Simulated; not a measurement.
**GaH2O (doublet): PBE, r2SCAN, PBE0, B3LYP, wB97M-V, B2PLYP, RPA-PBE over vertical spin and charge gaps, cc-pVDZ**

Aim: run GaH2O (doublet) with these functionals over vertical spin and charge gaps, and hold them against the top wave-function level at the same points.

The runs use an electronic-structure code, Gaussian basis; cc-pVDZ, all electrons in the functionals, frozen cores in the correlation of double hybrids and RPA.

Plan: PBE, r2SCAN, PBE0, B3LYP, wB97M-V, B2PLYP, RPA-PBE, at charge 0, doublet; charge 0, quartet; charge 1, singlet; charge 1, triplet.

14 further runs of the same task are left out: 9 for a known fault of the program, 5 set aside as unsound or not needed.

## Step 1: The geometry

The geometry is a PBE0/def2-TZVP stationary point (not a proven minimum). No spin-orbit coupling is included. The filled d shell of Ga may be among the frozen orbitals whatever the setting's name suggests; the logs give the count.

4 atoms, charge 0, spin multiplicity 2.

Atoms are counted from 1 here; the program's logs count them from 0.

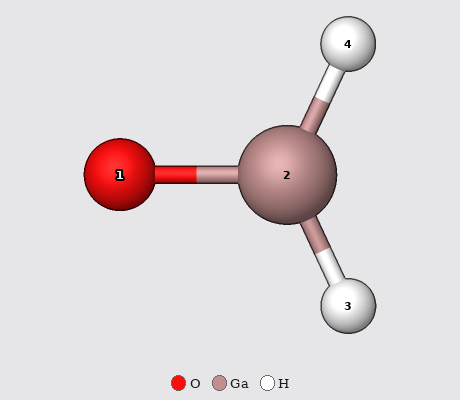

The geometry (oxygen red, gallium pink, hydrogen white); atoms are numbered from 1 in the order of the file.

No dispersion term is added; wB97M-V holds VV10 nonlocal correlation. B3LYP takes the VWN-RPA correlation.

The geometry shown and the zero of energy belong to the point charge 0, doublet. The yardstick, RCCSDTQ, and other wave-function levels (R restricted, U unrestricted, valence and pair active spaces) come from earlier runs.

## Step 2: PBE, charge 0, doublet

in.yaml reads:

```yaml
crystal:
  periodic: [false, false, false]
  atoms:
    - {symbol: O, position_ang: [0.000000, 0.000000, 1.482333]}
    - {symbol: Ga, position_ang: [0.000000, 0.000000, -0.312174]}
    - {symbol: H, position_ang: [0.000000, -1.411154, -0.967676]}
    - {symbol: H, position_ang: [0.000000, 1.411154, -0.967676]}
basis:
  gaussian: {orbitals: cc-pVDZ}
magnetization: {spin_polarized: true, initial_magnetization: 1}
hamiltonian: {xc: {name: PBE}}
output: {orbitals: {seedname: orbitals}}
```

The run is started by

```bash
$ dft run in.yaml --threads 1 --pin off --events-out ev --progress --plain --max-ram 4096MiB --backend cpu
```

The program printed, shortened:

```text
Functional definition: PBE
  name "PBE"
  cite "Perdew, Burke & Ernzerhof, Phys. Rev. Lett. 77, 3865 (1996) doi:10.1103/PhysRevLett.77.3865"
  parent pbe
[...]
629 factors; their error is unknown
[...]
mean field -54444.43957674 eV, -2000.7962506785 hartree, gradient 3.4e-5 eV, S^2 0.755039; 4 other end points of the search recorded, 0 dependent functions left out
reference -54444.43961291 eV, -2000.7962520079 hartree; 21, 20 occupied and 30, 31 virtual orbitals, 629 factors
Total energy: -54444.43961291 eV, -2000.7962520079 hartree
```

It took 2.3 s on 1 thread of AMD EPYC 7R13, shared host.

From the report: ⟨S²⟩ of the determinant 0.755 (pure doublet: 0.75).

## Step 3: PBE, charge 0, quartet

Edit in.yaml of step 2 so:

```diff
@@ -9,3 +9,3 @@
   gaussian: {orbitals: cc-pVDZ}
-magnetization: {spin_polarized: true, initial_magnetization: 1}
+magnetization: {spin_polarized: true, initial_magnetization: 3}
 hamiltonian: {xc: {name: PBE}}
```

The command is unchanged.

The program printed, shortened:

```text
Functional definition: PBE
  name "PBE"
  cite "Perdew, Burke & Ernzerhof, Phys. Rev. Lett. 77, 3865 (1996) doi:10.1103/PhysRevLett.77.3865"
  parent pbe
[...]
629 factors; their error is unknown
[...]
mean field -54439.73226526 eV, -2000.6232601723 hartree, gradient 1.3e-5 eV, S^2 3.754568; 12 other end points of the search recorded, 0 dependent functions left out
reference -54439.73230606 eV, -2000.6232616717 hartree; 22, 19 occupied and 29, 32 virtual orbitals, 629 factors
Total energy: -54439.73230606 eV, -2000.6232616717 hartree
```

Wall time 7 s (1 thread of AMD EPYC 7R13, shared host).

From the report: ⟨S²⟩ of the determinant 3.755 (pure quartet: 3.75).

From charge 0, doublet: +4.707 eV.

## Step 4: PBE, charge 1, singlet

Edit in.yaml of step 3 so:

```diff
@@ -9,3 +9,4 @@
   gaussian: {orbitals: cc-pVDZ}
-magnetization: {spin_polarized: true, initial_magnetization: 3}
+total_charge: 1
+magnetization: {spin_polarized: true, initial_magnetization: 0}
 hamiltonian: {xc: {name: PBE}}
```

Same command.

The program printed, shortened:

```text
Functional definition: PBE
  name "PBE"
  cite "Perdew, Burke & Ernzerhof, Phys. Rev. Lett. 77, 3865 (1996) doi:10.1103/PhysRevLett.77.3865"
  parent pbe
[...]
629 factors; their error is unknown
[...]
mean field -54433.48840949 eV, -2000.3938027050 hartree, gradient 2.9e-6 eV, S^2 0.828377; 25 other end points of the search recorded, 0 dependent functions left out
reference -54433.48844422 eV, -2000.3938039815 hartree; 20, 20 occupied and 31, 31 virtual orbitals, 629 factors
Total energy: -54433.48844422 eV, -2000.3938039815 hartree
```

Wall time 13 s (1 thread of AMD EPYC 7R13, shared host).

From the report: ⟨S²⟩ of the determinant 0.828 (pure singlet: 0.00). The determinant is far from a pure spin state, so its energy mixes those of several spin states (harmless only where they are near-degenerate, as at dissociation).

From charge 0, doublet: +10.951 eV.

## Step 5: PBE, charge 1, triplet

Edit in.yaml of step 4 so:

```diff
@@ -10,3 +10,3 @@
 total_charge: 1
-magnetization: {spin_polarized: true, initial_magnetization: 0}
+magnetization: {spin_polarized: true, initial_magnetization: 2}
 hamiltonian: {xc: {name: PBE}}
```

Launched as before.

The program printed, shortened:

```text
Functional definition: PBE
  name "PBE"
  cite "Perdew, Burke & Ernzerhof, Phys. Rev. Lett. 77, 3865 (1996) doi:10.1103/PhysRevLett.77.3865"
  parent pbe
[...]
629 factors; their error is unknown
[...]
mean field -54433.73191636 eV, -2000.4027514176 hartree, gradient 1.3e-5 eV, S^2 2.006983; 9 other end points of the search recorded, 0 dependent functions left out
reference -54433.73195090 eV, -2000.4027526868 hartree; 21, 19 occupied and 30, 32 virtual orbitals, 629 factors
Total energy: -54433.73195090 eV, -2000.4027526868 hartree
```

It took 5.5 s on 1 thread of AMD EPYC 7R13, shared host.

From the report: ⟨S²⟩ of the determinant 2.007 (pure triplet: 2.00).

From charge 0, doublet: +10.708 eV.

## Step 6: r2SCAN, charge 0, doublet

Edit in.yaml of step 5 so:

```diff
@@ -9,5 +9,3 @@
   gaussian: {orbitals: cc-pVDZ}
-total_charge: 1
-magnetization: {spin_polarized: true, initial_magnetization: 2}
-hamiltonian: {xc: {name: PBE}}
-output: {orbitals: {seedname: orbitals}}
+magnetization: {spin_polarized: true, initial_magnetization: 1}
+hamiltonian: {xc: {name: r2SCAN}}
```

Launched as before.

The program printed, shortened:

```text
Functional definition: r2SCAN
  name "r2SCAN"
  cite "Furness, Kaplan, Ning, Perdew & Sun, J. Phys. Chem. Lett. 11, 8208 (2020) doi:10.1021/acs.jpclett.0c02405"
  cite "Furness, Kaplan, Ning, Perdew & Sun, J. Phys. Chem. Lett. 11, 9248 (2020) doi:10.1021/acs.jpclett.0c03077"
  parent r2scan
[...]
629 factors; their error is unknown
[...]
mean field -54453.39179316 eV, -2001.1252385640 hartree, gradient 2.4e-5 eV, S^2 0.757394; 1 other end points of the search recorded, 0 dependent functions left out
reference -54453.39180676 eV, -2001.1252390637 hartree; 21, 20 occupied and 30, 31 virtual orbitals, 629 factors
Total energy: -54453.39180676 eV, -2001.1252390637 hartree
```

Wall time 2.9 s (1 thread of AMD EPYC 7R13, shared host).

From the report: ⟨S²⟩ of the determinant 0.757 (pure doublet: 0.75).

## Step 7: r2SCAN, charge 0, quartet

Edit in.yaml of step 6 so:

```diff
@@ -9,3 +9,4 @@
   gaussian: {orbitals: cc-pVDZ}
-magnetization: {spin_polarized: true, initial_magnetization: 1}
+magnetization: {spin_polarized: true, initial_magnetization: 3}
 hamiltonian: {xc: {name: r2SCAN}}
+output: {forces: true}
```

The command is unchanged.

The program printed:

```text
Functional definition: r2SCAN
  name "r2SCAN"
  cite "Furness, Kaplan, Ning, Perdew & Sun, J. Phys. Chem. Lett. 11, 8208 (2020) doi:10.1021/acs.jpclett.0c02405"
  cite "Furness, Kaplan, Ning, Perdew & Sun, J. Phys. Chem. Lett. 11, 9248 (2020) doi:10.1021/acs.jpclett.0c03077"
  parent r2scan
  parameter k0 = 0.174
  parameter k1 = 0.065
  parameter a1 = 4.9479
  exchange = r2scan_x(k0 = k0, k1 = k1, a1 = a1)
  correlation = r2scan_c
629 factors; their error is unknown
mean field evaluation 1: about -54448.1833 eV, gradient 1.0e1 eV
mean field evaluation 2: about -54448.4541 eV, gradient 5.8e0 eV
mean field evaluation 4: about -54448.6338 eV, gradient 3.1e0 eV
mean field evaluation 8: about -54448.6661 eV, gradient 8.1e-2 eV
mean field evaluation 16: about -54446.9797 eV, gradient 2.0e0 eV
mean field -54448.66613292 eV, -2000.9515737534 hartree, gradient 2.0e-5 eV, S^2 3.760452; 2 other end points of the search recorded, 0 dependent functions left out
the calculation of the forces begins
reference -54448.66614808 eV, -2000.9515743106 hartree; 22, 19 occupied and 29, 32 virtual orbitals, 629 factors
Total energy: -54448.66614808 eV, -2000.9515743106 hartree
Atom 0 at     0.000000     0.000000     1.482333 Å, force    -0.000000     0.000000     2.791212 eV/Å
Atom 1 at     0.000000     0.000000    -0.312174 Å, force     0.000000    -0.000000    -2.498871 eV/Å
Atom 2 at     0.000000    -1.411154    -0.967676 Å, force    -0.000000    -0.112903    -0.146171 eV/Å
Atom 3 at     0.000000     1.411154    -0.967676 Å, force     0.000000     0.112903    -0.146171 eV/Å
Dipole moment:    -0.000000    -0.000000    -0.010976 e Å
```

It took 3.1 s on 1 thread of AMD EPYC 7R13, shared host.

From the report: ⟨S²⟩ of the determinant 3.760 (pure quartet: 3.75).

From charge 0, doublet: +4.726 eV.

## Step 8: r2SCAN, charge 1, singlet

Edit in.yaml of step 7 so:

```diff
@@ -9,4 +9,4 @@
   gaussian: {orbitals: cc-pVDZ}
-magnetization: {spin_polarized: true, initial_magnetization: 3}
+total_charge: 1
+magnetization: {spin_polarized: true, initial_magnetization: 0}
 hamiltonian: {xc: {name: r2SCAN}}
-output: {forces: true}
```

Same command.

The program printed, shortened:

```text
Functional definition: r2SCAN
  name "r2SCAN"
  cite "Furness, Kaplan, Ning, Perdew & Sun, J. Phys. Chem. Lett. 11, 8208 (2020) doi:10.1021/acs.jpclett.0c02405"
  cite "Furness, Kaplan, Ning, Perdew & Sun, J. Phys. Chem. Lett. 11, 9248 (2020) doi:10.1021/acs.jpclett.0c03077"
  parent r2scan
[...]
629 factors; their error is unknown
[...]
mean field -54442.23553742 eV, -2000.7152537274 hartree, gradient 5.9e-6 eV, S^2 0.959250; 18 other end points of the search recorded, 0 dependent functions left out
reference -54442.23555010 eV, -2000.7152541934 hartree; 20, 20 occupied and 31, 31 virtual orbitals, 629 factors
Total energy: -54442.23555010 eV, -2000.7152541934 hartree
```

It took 30 s on 1 thread of AMD EPYC 7R13, shared host.

From the report: ⟨S²⟩ of the determinant 0.959 (pure singlet: 0.00). The determinant is far from a pure spin state, so its energy mixes those of several spin states (harmless only where they are near-degenerate, as at dissociation).

From charge 0, doublet: +11.156 eV.

## Step 9: r2SCAN, charge 1, triplet

Edit in.yaml of step 8 so:

```diff
@@ -10,3 +10,4 @@
 total_charge: 1
-magnetization: {spin_polarized: true, initial_magnetization: 0}
+magnetization: {spin_polarized: true, initial_magnetization: 2}
 hamiltonian: {xc: {name: r2SCAN}}
+output: {forces: true}
```

Same command.

The program printed:

```text
Functional definition: r2SCAN
  name "r2SCAN"
  cite "Furness, Kaplan, Ning, Perdew & Sun, J. Phys. Chem. Lett. 11, 8208 (2020) doi:10.1021/acs.jpclett.0c02405"
  cite "Furness, Kaplan, Ning, Perdew & Sun, J. Phys. Chem. Lett. 11, 9248 (2020) doi:10.1021/acs.jpclett.0c03077"
  parent r2scan
  parameter k0 = 0.174
  parameter k1 = 0.065
  parameter a1 = 4.9479
  exchange = r2scan_x(k0 = k0, k1 = k1, a1 = a1)
  correlation = r2scan_c
629 factors; their error is unknown
mean field evaluation 1: about -54404.2047 eV, gradient 8.3e1 eV
mean field evaluation 2: about -54114.5731 eV, gradient 1.5e2 eV
mean field evaluation 4: about -54431.0463 eV, gradient 4.2e1 eV
mean field evaluation 8: about -54442.6076 eV, gradient 6.6e-1 eV
mean field evaluation 16: about -54442.5889 eV, gradient 2.2e-4 eV
mean field evaluation 32: about -54441.9325 eV, gradient 9.0e-1 eV
mean field -54442.58886451 eV, -2000.7282382587 hartree, gradient 2.2e-5 eV, S^2 2.015236; 4 other end points of the search recorded, 0 dependent functions left out
the calculation of the forces begins
reference -54442.58887688 eV, -2000.7282387131 hartree; 21, 19 occupied and 30, 32 virtual orbitals, 629 factors
Total energy: -54442.58887688 eV, -2000.7282387131 hartree
Atom 0 at     0.000000     0.000000     1.482333 Å, force    -0.000000     0.000000     2.285324 eV/Å
Atom 1 at     0.000000     0.000000    -0.312174 Å, force    -0.000000    -0.000000    -2.032281 eV/Å
Atom 2 at     0.000000    -1.411154    -0.967676 Å, force     0.000000    -0.266226    -0.126521 eV/Å
Atom 3 at     0.000000     1.411154    -0.967676 Å, force    -0.000000     0.266226    -0.126521 eV/Å
Dipole moment:    -0.000000    -0.000000    -0.276858 e Å
```

Run time: 8.5 s. Hardware: 1 thread of AMD EPYC 7R13, shared host.

From the report: ⟨S²⟩ of the determinant 2.015 (pure triplet: 2.00).

From charge 0, doublet: +10.803 eV.

## Step 10: PBE0, charge 0, doublet

Edit in.yaml of step 9 so:

```diff
@@ -9,5 +9,4 @@
   gaussian: {orbitals: cc-pVDZ}
-total_charge: 1
-magnetization: {spin_polarized: true, initial_magnetization: 2}
-hamiltonian: {xc: {name: r2SCAN}}
-output: {forces: true}
+magnetization: {spin_polarized: true, initial_magnetization: 1}
+hamiltonian: {xc: {name: PBE0}}
+output: {orbitals: {seedname: orbitals}}
```

Launched as before.

The program printed, shortened:

```text
Functional definition: PBE0
  name "PBE0"
  cite "Adamo & Barone, J. Chem. Phys. 110, 6158 (1999) doi:10.1063/1.478522"
  cite "Perdew, Burke & Ernzerhof, Phys. Rev. Lett. 77, 3865 (1996) doi:10.1103/PhysRevLett.77.3865"
  parent pbe
[...]
535 factors; integrals over basis functions are off by at most 7.4e-4 eV
[...]
mean field -54445.57107498 eV, -2000.8378324718 hartree, gradient 1.4e-5 eV, S^2 0.755417; 2 other end points of the search recorded, 0 dependent functions left out
reference -54445.57110164 eV, -2000.8378334519 hartree; 21, 20 occupied and 30, 31 virtual orbitals, 535 factors
Total energy: -54445.57110164 eV, -2000.8378334519 hartree
```

It took 2 s on 1 thread of AMD EPYC 7R13, shared host.

From the report: ⟨S²⟩ of the determinant 0.755 (pure doublet: 0.75).

## Step 11: PBE0, charge 0, quartet

Edit in.yaml of step 10 so:

```diff
@@ -9,4 +9,4 @@
   gaussian: {orbitals: cc-pVDZ}
-magnetization: {spin_polarized: true, initial_magnetization: 1}
+magnetization: {spin_polarized: true, initial_magnetization: 3}
 hamiltonian: {xc: {name: PBE0}}
-output: {orbitals: {seedname: orbitals}}
+output: {forces: true, orbitals: {seedname: orbitals}}
```

Launched as before.

The program printed:

```text
Functional definition: PBE0
  name "PBE0"
  cite "Adamo & Barone, J. Chem. Phys. 110, 6158 (1999) doi:10.1063/1.478522"
  cite "Perdew, Burke & Ernzerhof, Phys. Rev. Lett. 77, 3865 (1996) doi:10.1103/PhysRevLett.77.3865"
  parent pbe
  parameter a = 0.25
  parameter kappa = 0.804
  parameter beta = 0.06672455060314922
  exchange = (1 - a)*pbe_x(kappa = kappa, mu = beta*pi^2/3) + a*exact_x
  correlation = pbe_c(beta = beta)
535 factors; integrals over basis functions are off by at most 7.4e-4 eV
mean field evaluation 1: about -54440.3433 eV, gradient 7.9e0 eV
mean field evaluation 2: about -54440.4851 eV, gradient 5.8e0 eV
mean field evaluation 4: about -54440.6163 eV, gradient 8.4e-1 eV
mean field evaluation 8: about -54440.6471 eV, gradient 8.7e-2 eV
mean field evaluation 16: about -54440.6472 eV, gradient 1.6e-5 eV
mean field -54440.64718151 eV, -2000.6568827244 hartree, gradient 1.5e-5 eV, S^2 3.760258; 3 other end points of the search recorded, 0 dependent functions left out
the calculation of the forces begins
reference -54440.64721195 eV, -2000.6568838433 hartree; 22, 19 occupied and 29, 32 virtual orbitals, 535 factors
Total energy: -54440.64721195 eV, -2000.6568838433 hartree
Atom 0 at     0.000000     0.000000     1.482333 Å, force     0.000000     0.000000     2.905013 eV/Å
Atom 1 at     0.000000     0.000000    -0.312174 Å, force    -0.000000    -0.000000    -2.702587 eV/Å
Atom 2 at     0.000000    -1.411154    -0.967676 Å, force     0.000000    -0.192705    -0.101213 eV/Å
Atom 3 at     0.000000     1.411154    -0.967676 Å, force    -0.000000     0.192705    -0.101213 eV/Å
Dipole moment:    -0.000000    -0.000000     0.021418 e Å
```

Run time: 2.1 s. Hardware: 1 thread of AMD EPYC 7R13, shared host.

From the report: ⟨S²⟩ of the determinant 3.760 (pure quartet: 3.75).

From charge 0, doublet: +4.924 eV.

The fields below are evaluated on a grid from the run's orbitals.

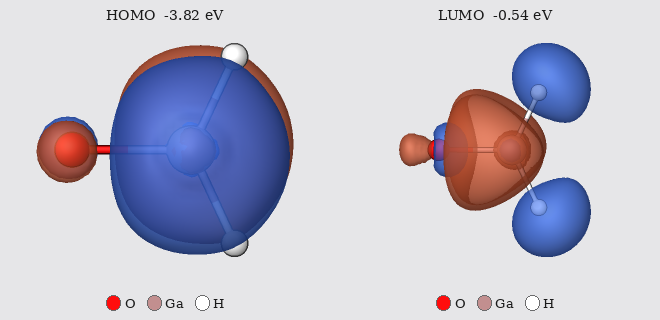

PBE0/cc-pVDZ orbitals (alpha spin) near the gap, drawn at the value that encloses 70 % of each; the two colours are the two signs.

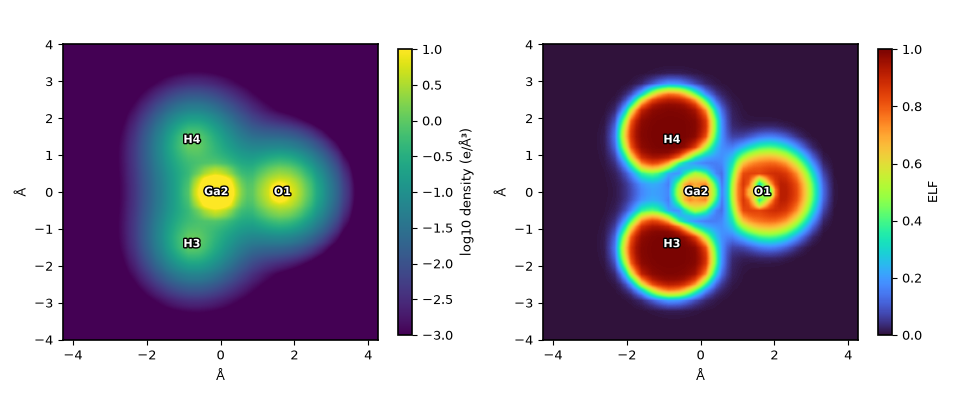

Density (left) and ELF (right) in a plane through or near 4 of the atoms.

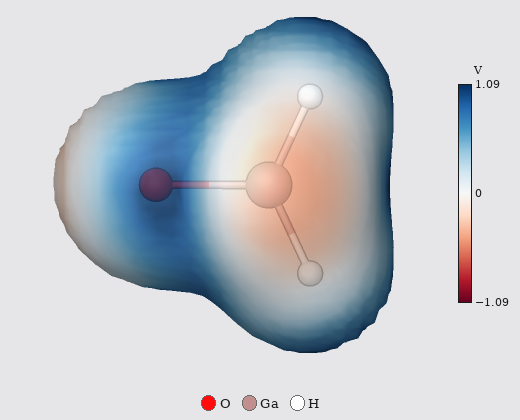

Electrostatic potential on the surface of density 0.002 e/bohr³; red is low, blue high. It runs from -0.42 V near Ga2 to 1.09 V near O1.

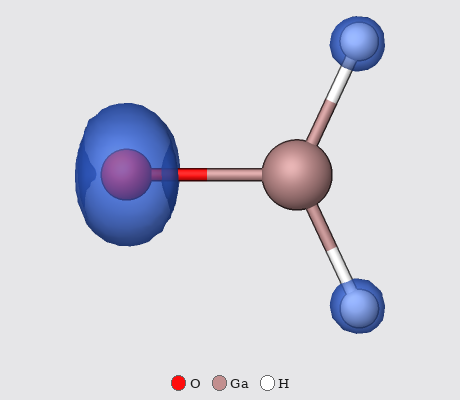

Spin density at ±0.2 e/Å³ (alpha excess blue, beta excess red).

## Step 12: PBE0, charge 1, singlet

Edit in.yaml of step 11 so:

```diff
@@ -9,4 +9,5 @@
   gaussian: {orbitals: cc-pVDZ}
-magnetization: {spin_polarized: true, initial_magnetization: 3}
+total_charge: 1
+magnetization: {spin_polarized: true, initial_magnetization: 0}
 hamiltonian: {xc: {name: PBE0}}
-output: {forces: true, orbitals: {seedname: orbitals}}
+output: {orbitals: {seedname: orbitals}}
```

The command is unchanged.

The program printed, shortened:

```text
Functional definition: PBE0
  name "PBE0"
  cite "Adamo & Barone, J. Chem. Phys. 110, 6158 (1999) doi:10.1063/1.478522"
  cite "Perdew, Burke & Ernzerhof, Phys. Rev. Lett. 77, 3865 (1996) doi:10.1103/PhysRevLett.77.3865"
  parent pbe
[...]
535 factors; integrals over basis functions are off by at most 7.4e-4 eV
[...]
mean field -54434.28889661 eV, -2000.4232200643 hartree, gradient 8.3e-6 eV, S^2 0.991533; 8 other end points of the search recorded, 0 dependent functions left out
reference -54434.28892262 eV, -2000.4232210202 hartree; 20, 20 occupied and 31, 31 virtual orbitals, 535 factors
Total energy: -54434.28892262 eV, -2000.4232210202 hartree
```

It took 8.5 s on 1 thread of AMD EPYC 7R13, shared host.

From the report: ⟨S²⟩ of the determinant 0.992 (pure singlet: 0.00). The determinant is far from a pure spin state, so its energy mixes those of several spin states (harmless only where they are near-degenerate, as at dissociation).

From charge 0, doublet: +11.282 eV.

## Step 13: PBE0, charge 1, triplet

Edit in.yaml of step 12 so:

```diff
@@ -10,4 +10,4 @@
 total_charge: 1
-magnetization: {spin_polarized: true, initial_magnetization: 0}
+magnetization: {spin_polarized: true, initial_magnetization: 2}
 hamiltonian: {xc: {name: PBE0}}
-output: {orbitals: {seedname: orbitals}}
+output: {forces: true, orbitals: {seedname: orbitals}}
```

Same command.

The program printed:

```text
Functional definition: PBE0
  name "PBE0"
  cite "Adamo & Barone, J. Chem. Phys. 110, 6158 (1999) doi:10.1063/1.478522"
  cite "Perdew, Burke & Ernzerhof, Phys. Rev. Lett. 77, 3865 (1996) doi:10.1103/PhysRevLett.77.3865"
  parent pbe
  parameter a = 0.25
  parameter kappa = 0.804
  parameter beta = 0.06672455060314922
  exchange = (1 - a)*pbe_x(kappa = kappa, mu = beta*pi^2/3) + a*exact_x
  correlation = pbe_c(beta = beta)
535 factors; integrals over basis functions are off by at most 7.4e-4 eV
mean field evaluation 1: about -54399.7693 eV, gradient 7.9e1 eV
mean field evaluation 2: about -54168.0113 eV, gradient 1.5e2 eV
mean field evaluation 4: about -54426.0607 eV, gradient 3.8e1 eV
mean field evaluation 8: about -54433.9794 eV, gradient 8.6e-1 eV
mean field evaluation 16: about -54434.0048 eV, gradient 3.6e-3 eV
mean field evaluation 32: about -54434.6966 eV, gradient 7.2e-5 eV
mean field evaluation 64: about -54434.6966 eV, gradient 1.8e-5 eV
mean field -54434.69660156 eV, -2000.4382029447 hartree, gradient 1.8e-5 eV, S^2 2.014211; 5 other end points of the search recorded, 0 dependent functions left out
the calculation of the forces begins
reference -54434.69662740 eV, -2000.4382038943 hartree; 21, 19 occupied and 30, 32 virtual orbitals, 535 factors
Total energy: -54434.69662740 eV, -2000.4382038943 hartree
Atom 0 at     0.000000     0.000000     1.482333 Å, force    -0.000000     0.000000     2.584521 eV/Å
Atom 1 at     0.000000     0.000000    -0.312174 Å, force     0.000000    -0.000000    -2.512489 eV/Å
Atom 2 at     0.000000    -1.411154    -0.967676 Å, force    -0.000000    -0.315824    -0.036016 eV/Å
Atom 3 at     0.000000     1.411154    -0.967676 Å, force    -0.000000     0.315824    -0.036016 eV/Å
Dipole moment:    -0.000000    -0.000000    -0.215704 e Å
```

Run time: 5.5 s. Hardware: 1 thread of AMD EPYC 7R13, shared host.

From the report: ⟨S²⟩ of the determinant 2.014 (pure triplet: 2.00).

From charge 0, doublet: +10.874 eV.

## Step 14: B3LYP, charge 0, doublet

Edit in.yaml of step 13 so:

```diff
@@ -9,5 +9,3 @@
   gaussian: {orbitals: cc-pVDZ}
-total_charge: 1
-magnetization: {spin_polarized: true, initial_magnetization: 2}
-hamiltonian: {xc: {name: PBE0}}
-output: {forces: true, orbitals: {seedname: orbitals}}
+magnetization: {spin_polarized: true, initial_magnetization: 1}
+hamiltonian: {xc: {name: B3LYP}}
```

Same command.

The program printed, shortened:

```text
Functional definition: B3LYP
  name "B3LYP"
  cite "Stephens, Devlin, Chabalowski & Frisch, J. Phys. Chem. 98, 11623 (1994) doi:10.1021/j100096a001"
  cite "Becke, Phys. Rev. A 38, 3098 (1988) doi:10.1103/PhysRevA.38.3098"
  cite "Lee, Yang & Parr, Phys. Rev. B 37, 785 (1988) doi:10.1103/PhysRevB.37.785"
  cite "Vosko, Wilk & Nusair, Can. J. Phys. 58, 1200 (1980) doi:10.1139/p80-159"
[...]
535 factors; integrals over basis functions are off by at most 7.4e-4 eV
[...]
mean field -54456.14118484 eV, -2001.2262768447 hartree, gradient 1.2e-5 eV, S^2 0.755344; 2 other end points of the search recorded, 0 dependent functions left out
reference -54456.14139237 eV, -2001.2262844711 hartree; 21, 20 occupied and 30, 31 virtual orbitals, 535 factors
Total energy: -54456.14139237 eV, -2001.2262844711 hartree
```

Run time: 1.7 s. Hardware: 1 thread of AMD EPYC 7R13, shared host.

From the report: ⟨S²⟩ of the determinant 0.755 (pure doublet: 0.75).

(Continued in part 2 of 3.)
